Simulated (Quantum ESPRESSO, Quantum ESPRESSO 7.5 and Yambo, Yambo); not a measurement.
# Quasiparticle gap of RbCl (Fm-3m) in Yambo

How does a plane-wave GW calculation on RbCl (Fm-3m) run from the first input to the gap?

Program: Quantum ESPRESSO 7.5 and Yambo 5.3.0. Level of theory: PBE and many-body steps on it, plane waves. Results are calculated unless marked as measured.

### Step 1. Set-up

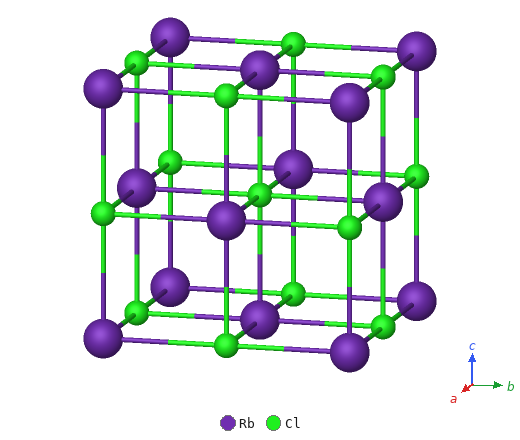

Start, viewed slightly off an axis; rubidium purple, chlorine green. This picture shows the conventional cell, with its axes. Some periodic images of atoms are drawn too.

The cell and positions come from the Crystallography Open Database and are kept as given unless a step says otherwise.

### Step 2. Ground state

This step: Quantum ESPRESSO 7.5; DFT, PBE, plane waves, norm-conserving pseudopotentials.

The ground-state density comes first.

pw.in reads:

```
&control
  calculation = 'scf'
  prefix = 'x'
  outdir = 'o'
  pseudo_dir = 'pseudo'
/
&system
  ibrav = 0
  nat = 2
  ntyp = 2
  ecutwfc = 50.0
  nbnd = 13
  force_symmorphic = .true.
/
&electrons
  conv_thr = 1e-10
  electron_maxstep = 80
  mixing_beta = 0.5
/
ATOMIC_SPECIES
  Rb 85.468 Rb.upf
  Cl 35.45 Cl.upf
CELL_PARAMETERS angstrom
  -0.0000000000 3.2895000000 3.2895000000
  3.2895000000 -0.0000000000 3.2895000000
  3.2895000000 3.2895000000 -0.0000000000
ATOMIC_POSITIONS crystal
  Rb 0.0000000000 0.0000000000 0.0000000000
  Cl 0.5000000000 0.5000000000 0.5000000000
K_POINTS automatic
  6 6 6 0 0 0
```

Started as:

```
$ OMP_NUM_THREADS=1 mpirun -n 4 pw.x -nk 4 -in pw.in > pw.out
```

The log of the run:

```text
Program PWSCF v.7.5 starts

     This program is part of the open-source Quantum ESPRESSO suite
     for quantum simulation of materials; please cite
         "P. Giannozzi et al., J. Phys.:Condens. Matter 21 395502 (2009);
         "P. Giannozzi et al., J. Phys.:Condens. Matter 29 465901 (2017);
         "P. Giannozzi et al., J. Chem. Phys. 152 154105 (2020);
     in publications or presentations arising from this work. More details at
     Message from routine setup:
     using ibrav=0 with symmetry is DISCOURAGED, use correct ibrav instead

     G-vector sticks info

     bravais-lattice index     =            0
     lattice parameter (alat)  =       8.7911  a.u.
     unit-cell volume          =     480.4147 (a.u.)^3
     number of atoms/cell      =            2
     number of atomic types    =            2
     number of electrons       =        16.00
     number of Kohn-Sham states=           13
     kinetic-energy cutoff     =      50.0000  Ry
     charge density cutoff     =     200.0000  Ry
     scf convergence threshold =      1.0E-10
     mixing beta               =       0.5000
     number of iterations used =            8  plain     mixing
     Exchange-correlation= PBE
                           (   1   4   3   4   0   0   0)

     celldm(1)=   8.791111  celldm(2)=   0.000000  celldm(3)=   0.000000
     celldm(4)=   0.000000  celldm(5)=   0.000000  celldm(6)=   0.000000

     crystal axes: (cart. coord. in units of alat)
               a(1) = (  -0.000000   0.707107   0.707107 )
               a(2) = (   0.707107  -0.000000   0.707107 )
               a(3) = (   0.707107   0.707107  -0.000000 )

     reciprocal axes: (cart. coord. in units 2 pi/alat)
               b(1) = ( -0.707107  0.707107  0.707107 )
               b(2) = (  0.707107 -0.707107  0.707107 )
               b(3) = (  0.707107  0.707107 -0.707107 )
     Pseudo is Norm-conserving + core correction, Zval =  9.0
     Generated using ONCVPSP code by D. R. Hamann
     Using radial grid of 2308 points,  6 beta functions with:
     Pseudo is Norm-conserving + core correction, Zval =  7.0
     Generated using ONCVPSP code by D. R. Hamann
     Using radial grid of 1028 points,  6 beta functions with:
     Rb                9.00    85.46800     Rb( 1.00)
     Cl                7.00    35.45000     Cl( 1.00)

     48 Sym. Ops., with inversion, found

   Cartesian axes

     site n.     atom                  positions (alat units)
         1        Rb     tau(   1) = (   0.0000000   0.0000000   0.0000000  )
         2        Cl     tau(   2) = (   0.7071068   0.7071068   0.7071068  )

     number of k points=    16
                       cart. coord. in units 2pi/alat
        k(    1) = (   0.0000000   0.0000000   0.0000000), wk =   0.0092593
        k(    2) = (   0.1178511   0.1178511  -0.1178511), wk =   0.0740741
        k(    3) = (   0.2357023   0.2357023  -0.2357023), wk =   0.0740741
        k(    4) = (  -0.3535534  -0.3535534   0.3535534), wk =   0.0370370
        k(    5) = (   0.2357023   0.0000000  -0.0000000), wk =   0.0555556
        k(    6) = (   0.3535534   0.1178511  -0.1178511), wk =   0.2222222
        k(    7) = (  -0.2357023  -0.4714045   0.4714045), wk =   0.2222222
        k(    8) = (  -0.1178511  -0.3535534   0.3535534), wk =   0.2222222
        k(    9) = (   0.0000000  -0.2357023   0.2357023), wk =   0.1111111
        k(   10) = (   0.4714045   0.0000000  -0.0000000), wk =   0.0555556
     [... 4 further rows ...]
        k(   15) = (  -0.1178511  -0.3535534   0.5892557), wk =   0.2222222
        k(   16) = (  -0.7071068   0.2357023   0.0000000), wk =   0.1111111

     Dense  grid:    22995 G-vectors     FFT dimensions: (  40,  40,  40)

     Initial potential from superposition of free atoms

     starting charge      15.9752, renormalised to      16.0000
     Starting wfcs are    9 randomized atomic wfcs +    4 random wfcs

     per-process dynamical memory:    19.8 Mb

     Self-consistent Calculation

     iteration #  1     ecut=    50.00 Ry     beta= 0.50

     Threshold (ethr) on eigenvalues was too large:
     Diagonalizing with lowered threshold

     total energy              =     -87.21609504 Ry
     estimated scf accuracy    <       0.08357746 Ry

     iteration #  2     ecut=    50.00 Ry     beta= 0.50

     total energy              =     -87.23528009 Ry
     estimated scf accuracy    <       0.00477331 Ry

     iteration #  3     ecut=    50.00 Ry     beta= 0.50

     total energy              =     -87.23612602 Ry
     estimated scf accuracy    <       0.00103481 Ry

     iteration #  4     ecut=    50.00 Ry     beta= 0.50

     total energy              =     -87.23621833 Ry
     estimated scf accuracy    <       0.00001940 Ry

     iteration #  5     ecut=    50.00 Ry     beta= 0.50

     total energy              =     -87.23622639 Ry
     estimated scf accuracy    <       0.00000308 Ry

     iteration #  6     ecut=    50.00 Ry     beta= 0.50

     total energy              =     -87.23622752 Ry
     estimated scf accuracy    <       0.00000032 Ry

     iteration #  7     ecut=    50.00 Ry     beta= 0.50

     total energy              =     -87.23622759 Ry
     estimated scf accuracy    <          1.4E-09 Ry

     iteration #  8     ecut=    50.00 Ry     beta= 0.50

     total energy              =     -87.23622760 Ry
     estimated scf accuracy    <          2.7E-09 Ry

     iteration #  9     ecut=    50.00 Ry     beta= 0.50

     End of self-consistent calculation

          k = 0.0000 0.0000 0.0000 (  2837 PWs)   bands (ev):

   -22.8688 -10.9397  -6.9125  -6.9125  -6.9125   1.0595   1.0595   1.0595
     6.0622   9.0467   9.0467   9.0467  10.0184

          k = 0.1179 0.1179-0.1179 (  2836 PWs)   bands (ev):

   -22.8649 -10.9556  -6.9156  -6.9156  -6.9057   0.8038   0.9702   0.9702
     6.6828   8.8772   9.3906   9.3906  10.4238

          k = 0.2357 0.2357-0.2357 (  2872 PWs)   bands (ev):

   -22.8569 -10.9871  -6.9217  -6.9217  -6.8925   0.3809   0.8016   0.8016
     8.0194   8.8736  10.3417  10.3417  11.4529

          k =-0.3536-0.3536 0.3536 (  2884 PWs)   bands (ev):

     [... further k-points ...]

     highest occupied, lowest unoccupied level (ev):     1.0595    6.0622

!    total energy              =     -87.23622760 Ry
     estimated scf accuracy    <          6.5E-11 Ry

     The total energy is the sum of the following terms:
     one-electron contribution =     -20.86954624 Ry
     hartree contribution      =      15.81904037 Ry
     xc contribution           =     -23.20016521 Ry
     ewald contribution        =     -58.98555651 Ry

     convergence has been achieved in   9 iterations

     XML data file, charge density, pseudopotentials, collected wavefunctions

=------------------------------------------------------------------------------=
   JOB DONE.
=------------------------------------------------------------------------------=
```

Wall time 3.6 s (4 MPI ranks of Arm Neoverse V1, shared host); peak memory 0.22 GiB.

This step gave:

```yaml
total_energy: -1186.9093 eV
gap: 5.003 eV
k_of_the_valence_top: 0, 0, 0
k_of_the_conduction_bottom: 0, 0, 0
least_direct_gap: 5.003 eV
```

The gap is direct, at Γ.

### Step 3. Bands along the symmetry lines

The cheap functional maps the bands first; the places of the edges decide which points the dearer methods must see.

pw.in reads:

```
&control
  calculation = 'bands'
  prefix = 'x'
  outdir = 'o'
  pseudo_dir = 'pseudo'
/
&system
  ibrav = 0
  nat = 2
  ntyp = 2
  ecutwfc = 50.0
  nbnd = 14
  force_symmorphic = .true.
/
&electrons
  conv_thr = 1e-9
  electron_maxstep = 80
  diago_full_acc = .true.
  diago_thr_init = 5e-6
/
ATOMIC_SPECIES
  Rb 85.468 Rb.upf
  Cl 35.45 Cl.upf
CELL_PARAMETERS angstrom
  -0.0000000000 3.2895000000 3.2895000000
  3.2895000000 -0.0000000000 3.2895000000
  3.2895000000 3.2895000000 -0.0000000000
ATOMIC_POSITIONS crystal
  Rb 0.0000000000 0.0000000000 0.0000000000
  Cl 0.5000000000 0.5000000000 0.5000000000
K_POINTS crystal
  50
  0.00000000 0.00000000 0.00000000 1
  0.06250000 0.00000000 0.06250000 1
  0.12500000 0.00000000 0.12500000 1
  0.18750000 0.00000000 0.18750000 1
  0.25000000 0.00000000 0.25000000 1
  0.31250000 0.00000000 0.31250000 1
  0.37500000 0.00000000 0.37500000 1
  0.43750000 0.00000000 0.43750000 1
  0.50000000 0.00000000 0.50000000 1
  0.51562500 0.03125000 0.51562500 1
  0.53125000 0.06250000 0.53125000 1
  0.54687500 0.09375000 0.54687500 1
  0.56250000 0.12500000 0.56250000 1
  0.57812500 0.15625000 0.57812500 1
  0.59375000 0.18750000 0.59375000 1
  0.60937500 0.21875000 0.60937500 1
  0.62500000 0.25000000 0.62500000 1
  0.37500000 0.37500000 0.75000000 1
  0.32812500 0.32812500 0.65625000 1
  0.28125000 0.28125000 0.56250000 1
  0.23437500 0.23437500 0.46875000 1
  0.18750000 0.18750000 0.37500000 1
  0.14062500 0.14062500 0.28125000 1
  0.09375000 0.09375000 0.18750000 1
  0.04687500 0.04687500 0.09375000 1
  0.00000000 0.00000000 0.00000000 1
  0.06250000 0.06250000 0.06250000 1
  0.12500000 0.12500000 0.12500000 1
  0.18750000 0.18750000 0.18750000 1
  0.25000000 0.25000000 0.25000000 1
  0.31250000 0.31250000 0.31250000 1
  0.37500000 0.37500000 0.37500000 1
  0.43750000 0.43750000 0.43750000 1
  0.50000000 0.50000000 0.50000000 1
  0.50000000 0.46875000 0.53125000 1
  0.50000000 0.43750000 0.56250000 1
  0.50000000 0.40625000 0.59375000 1
  0.50000000 0.37500000 0.62500000 1
  0.50000000 0.34375000 0.65625000 1
  0.50000000 0.31250000 0.68750000 1
  0.50000000 0.28125000 0.71875000 1
  0.50000000 0.25000000 0.75000000 1
  0.50000000 0.21875000 0.71875000 1
  0.50000000 0.18750000 0.68750000 1
  0.50000000 0.15625000 0.65625000 1
  0.50000000 0.12500000 0.62500000 1
  0.50000000 0.09375000 0.59375000 1
  0.50000000 0.06250000 0.56250000 1
  0.50000000 0.03125000 0.53125000 1
  0.50000000 0.00000000 0.50000000 1
```

The log of the run:

```text
[banner, memory and clock lines left out]
Program PWSCF v.7.5 starts

     Atomic positions and unit cell read from directory:
     o/x.save/

     Message from routine setup:
     using ibrav=0 with symmetry is DISCOURAGED, use correct ibrav instead

     G-vector sticks info

     bravais-lattice index     =            0
     lattice parameter (alat)  =       8.7911  a.u.
     unit-cell volume          =     480.4147 (a.u.)^3
     number of atoms/cell      =            2
     number of atomic types    =            2
     number of electrons       =        16.00
     number of Kohn-Sham states=           14
     kinetic-energy cutoff     =      50.0000  Ry
     charge density cutoff     =     200.0000  Ry
     Exchange-correlation= PBE
                           (   1   4   3   4   0   0   0)

     celldm(1)=   8.791111  celldm(2)=   0.000000  celldm(3)=   0.000000
     celldm(4)=   0.000000  celldm(5)=   0.000000  celldm(6)=   0.000000

     crystal axes: (cart. coord. in units of alat)
               a(1) = (  -0.000000   0.707107   0.707107 )
               a(2) = (   0.707107  -0.000000   0.707107 )
               a(3) = (   0.707107   0.707107  -0.000000 )

     reciprocal axes: (cart. coord. in units 2 pi/alat)
               b(1) = ( -0.707107  0.707107  0.707107 )
               b(2) = (  0.707107 -0.707107  0.707107 )
               b(3) = (  0.707107  0.707107 -0.707107 )
     Pseudo is Norm-conserving + core correction, Zval =  9.0
     Generated using ONCVPSP code by D. R. Hamann
     Using radial grid of 2308 points,  6 beta functions with:
     Pseudo is Norm-conserving + core correction, Zval =  7.0
     Generated using ONCVPSP code by D. R. Hamann
     Using radial grid of 1028 points,  6 beta functions with:
     Rb                9.00    85.46800     Rb( 1.00)
     Cl                7.00    35.45000     Cl( 1.00)

     48 Sym. Ops., with inversion, found

   Cartesian axes

     site n.     atom                  positions (alat units)
         1        Rb     tau(   1) = (   0.0000000   0.0000000   0.0000000  )
         2        Cl     tau(   2) = (   0.7071068   0.7071068   0.7071068  )

     number of k points=    50
                       cart. coord. in units 2pi/alat
        k(    1) = (   0.0000000   0.0000000   0.0000000), wk =   0.0400000
        k(    2) = (   0.0000000   0.0883883   0.0000000), wk =   0.0400000
        k(    3) = (   0.0000000   0.1767767   0.0000000), wk =   0.0400000
[...]
[... 38 further rows ...]
        k(   49) = (   0.0441942   0.7071068   0.0000000), wk =   0.0400000
        k(   50) = (   0.0000000   0.7071068   0.0000000), wk =   0.0400000

     Dense  grid:    22995 G-vectors     FFT dimensions: (  40,  40,  40)

     The potential is recalculated from file :
     o/x.save/charge-density

     Starting wfcs are    9 randomized atomic wfcs +    5 random wfcs

     Band Structure Calculation

     End of band structure calculation

          k = 0.0000 0.0000 0.0000 (  2837 PWs)   bands (ev):

   -22.8688 -10.9398  -6.9124  -6.9124  -6.9124   1.0594   1.0594   1.0594
     6.0622   9.0467   9.0467   9.0467  10.0184  10.0184

          k = 0.0000 0.0884 0.0000 (  2822 PWs)   bands (ev):

   -22.8680 -10.9429  -6.9162  -6.9162  -6.9054   0.9838   1.0528   1.0528
     6.1848   8.9286   9.1488   9.1488  10.0511  10.1417

          k = 0.0000 0.1768 0.0000 (  2834 PWs)   bands (ev):

   -22.8657 -10.9495  -6.9271  -6.9271  -6.8924   0.8072   1.0352   1.0352
     6.5064   8.6380   9.4489   9.4489  10.1468  10.4874

          k =-0.0000 0.2652 0.0000 (  2858 PWs)   bands (ev):

[...]
k = 0.0000 0.4419-0.0000 (  2866 PWs)   bands (ev):

[...]
k =-0.0000 0.5303 0.0000 (  2870 PWs)   bands (ev):

[...]
k = 0.0000 0.6187-0.0000 (  2866 PWs)   bands (ev):

[...]
k = 0.4640 0.4640-0.0000 (  2878 PWs)   bands (ev):

[...]
k = 0.3315 0.3315-0.0000 (  2862 PWs)   bands (ev):

[...]
k = 0.3094 0.7071-0.0000 (  2860 PWs)   bands (ev):

[...]
k = 0.2210 0.7071-0.0000 (  2868 PWs)   bands (ev):

[...]
k = 0.1768 0.7071-0.0000 (  2874 PWs)   bands (ev):

[...]
k = 0.0442 0.7071 0.0000 (  2884 PWs)   bands (ev):

   -22.8484 -10.8933  -7.1685  -7.0150  -7.0092   0.7411   0.9447   0.9549
     7.2917   9.1605  10.7217  11.1302  11.4117  12.8128

          k = 0.0000 0.7071 0.0000 (  2874 PWs)   bands (ev):

   -22.8484 -10.8921  -7.1700  -7.0135  -7.0135   0.7400   0.9582   0.9582
     7.2658   9.1266  10.7767  11.1044  11.4346  12.7855

     XML data file, pseudopotentials, collected wavefunctions
```

Wall time 4.2 s (4 MPI ranks); peak memory 0.2 GiB; 16 s of CPU time.

This step gave:

| Property | Result |
| --- | --- |
| gap | 5.003 eV |
| k of the valence top | 0, 0, 0 |
| k of the conduction bottom | 0, 0, 0 |
| least direct gap | 5.003 eV |

The gap is 5.003 eV, as in the run before at this level.

The electronic bands at the labelled points (eV, zero at the top of the highest filled band; v1 is the highest filled band, c1 the lowest empty one):

```tsv
point	v4	v3	v2	v1	c1	c2	c3	c4
Γ	-7.97	0.00	0.00	0.00	5.00	7.99	7.99	7.99
X	-8.07	-0.32	-0.10	-0.10	6.21	8.07	9.72	10.04
U	-8.03	-0.40	-0.28	-0.22	6.95	8.71	9.06	9.75
jump to K	-8.03	-0.40	-0.28	-0.22	6.95	8.71	9.06	9.75
Γ	-7.97	0.00	0.00	0.00	5.00	7.99	7.99	7.99
L	-7.95	-0.86	-0.34	-0.34	7.75	7.98	10.16	10.16
W	-7.96	-0.44	-0.24	-0.24	7.67	7.67	9.34	9.37
X	-8.07	-0.32	-0.10	-0.10	6.21	8.07	9.72	10.04
```

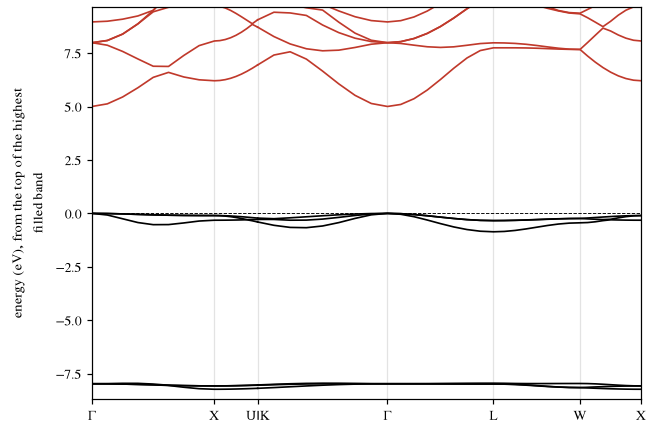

Electronic bands along the path; lines of filled and empty bands in two colours.

### Step 4. Empty states on the mesh, 4×4×4 mesh, 112 bands

The sums over transitions need many empty states on a uniform mesh; this step solves for them.

pw.in reads:

```
&control
  calculation = 'nscf'
  prefix = 'x'
  outdir = 'o'
  pseudo_dir = 'pseudo'
/
&system
  ibrav = 0
  nat = 2
  ntyp = 2
  ecutwfc = 50.0
  nbnd = 112
  force_symmorphic = .true.
/
&electrons
  conv_thr = 1e-9
  electron_maxstep = 80
  diago_full_acc = .true.
  diago_thr_init = 5e-6
/
ATOMIC_SPECIES
  Rb 85.468 Rb.upf
  Cl 35.45 Cl.upf
CELL_PARAMETERS angstrom
  -0.0000000000 3.2895000000 3.2895000000
  3.2895000000 -0.0000000000 3.2895000000
  3.2895000000 3.2895000000 -0.0000000000
ATOMIC_POSITIONS crystal
  Rb 0.0000000000 0.0000000000 0.0000000000
  Cl 0.5000000000 0.5000000000 0.5000000000
K_POINTS automatic
  4 4 4 0 0 0
```

The log of the run:

```text
[banner, memory and clock lines left out]
Program PWSCF v.7.5 starts

     Atomic positions and unit cell read from directory:
     o/x.save/

     Message from routine setup:
     using ibrav=0 with symmetry is DISCOURAGED, use correct ibrav instead

     G-vector sticks info

     bravais-lattice index     =            0
     lattice parameter (alat)  =       8.7911  a.u.
     unit-cell volume          =     480.4147 (a.u.)^3
     number of atoms/cell      =            2
     number of atomic types    =            2
     number of electrons       =        16.00
     number of Kohn-Sham states=          112
     kinetic-energy cutoff     =      50.0000  Ry
     charge density cutoff     =     200.0000  Ry
     Exchange-correlation= PBE
                           (   1   4   3   4   0   0   0)

     celldm(1)=   8.791111  celldm(2)=   0.000000  celldm(3)=   0.000000
     celldm(4)=   0.000000  celldm(5)=   0.000000  celldm(6)=   0.000000

     crystal axes: (cart. coord. in units of alat)
               a(1) = (  -0.000000   0.707107   0.707107 )
               a(2) = (   0.707107  -0.000000   0.707107 )
               a(3) = (   0.707107   0.707107  -0.000000 )

     reciprocal axes: (cart. coord. in units 2 pi/alat)
               b(1) = ( -0.707107  0.707107  0.707107 )
               b(2) = (  0.707107 -0.707107  0.707107 )
               b(3) = (  0.707107  0.707107 -0.707107 )
     Pseudo is Norm-conserving + core correction, Zval =  9.0
     Generated using ONCVPSP code by D. R. Hamann
     Using radial grid of 2308 points,  6 beta functions with:
     Pseudo is Norm-conserving + core correction, Zval =  7.0
     Generated using ONCVPSP code by D. R. Hamann
     Using radial grid of 1028 points,  6 beta functions with:
     Rb                9.00    85.46800     Rb( 1.00)
     Cl                7.00    35.45000     Cl( 1.00)

     48 Sym. Ops., with inversion, found

   Cartesian axes

     site n.     atom                  positions (alat units)
         1        Rb     tau(   1) = (   0.0000000   0.0000000   0.0000000  )
         2        Cl     tau(   2) = (   0.7071068   0.7071068   0.7071068  )

     number of k points=     8
                       cart. coord. in units 2pi/alat
        k(    1) = (   0.0000000   0.0000000   0.0000000), wk =   0.0312500
        k(    2) = (   0.1767767   0.1767767  -0.1767767), wk =   0.2500000
        k(    3) = (  -0.3535534  -0.3535534   0.3535534), wk =   0.1250000
[...]
k(    7) = (  -0.7071068   0.0000000   0.0000000), wk =   0.0937500
        k(    8) = (  -0.7071068   0.3535534   0.0000000), wk =   0.1875000

     Dense  grid:    22995 G-vectors     FFT dimensions: (  40,  40,  40)

     The potential is recalculated from file :
     o/x.save/charge-density

     Starting wfcs are    9 randomized atomic wfcs +  103 random wfcs

     Band Structure Calculation

     End of band structure calculation

          k = 0.0000 0.0000 0.0000 (  2837 PWs)   bands (ev):

   -22.8688 -10.9398  -6.9124  -6.9124  -6.9124   1.0594   1.0594   1.0594
     6.0622   9.0467   9.0467   9.0467  10.0184  10.0184  13.1512  17.8235
    17.8235  17.8235  19.2778  19.2778  19.2778  20.6412  20.6412  20.7040
[...]
k = 0.1768 0.1768-0.1768 (  2872 PWs)   bands (ev):

[...]
k =-0.3536-0.3536 0.3536 (  2884 PWs)   bands (ev):

[...]
66.4056  66.4056  66.4578  66.4578  68.0142  68.7503  70.3963  70.3963
    70.7035  70.8285  70.8285  71.1094  71.5497  71.9615  71.9615  73.6933

          k = 0.3536 0.0000 0.0000 (  2858 PWs)   bands (ev):

     [... further k-points ...]

     highest occupied, lowest unoccupied level (ev):     1.0594    6.0622

     XML data file, pseudopotentials, collected wavefunctions
```

The job ended after 6 s (4 MPI ranks; peak memory 0.3 GiB).

This step gave:

| Quantity | Value |
| --- | --- |
| gap | 5.003 eV |
| k of the valence top | 0, 0, 0 |
| k of the conduction bottom | 0, 0, 0 |
| least direct gap | 5.003 eV |
| k points computed | 8 |
| lowest point of the top converged band, above the valence top | 68.3389 eV |

On this mesh the gap is 5.003 eV.

(Part 1 of 2 ends here.)

[Paths, hosts, dates, memory and timing lines, banners, echoed tables and standing remarks are left out of the program output.]

[Logs are printed without paths, hosts, clocks, repeated set-up lines and the standing remarks that a program may print on its own settings, such as how far it seeks lower states.]

[Runs of the session that timed out or met a known fault of the program may be left out.]

[Hosts, paths, dates, database ids (printed as entryN), source tags and the programs' standing remarks are cut or masked in the printed files.]
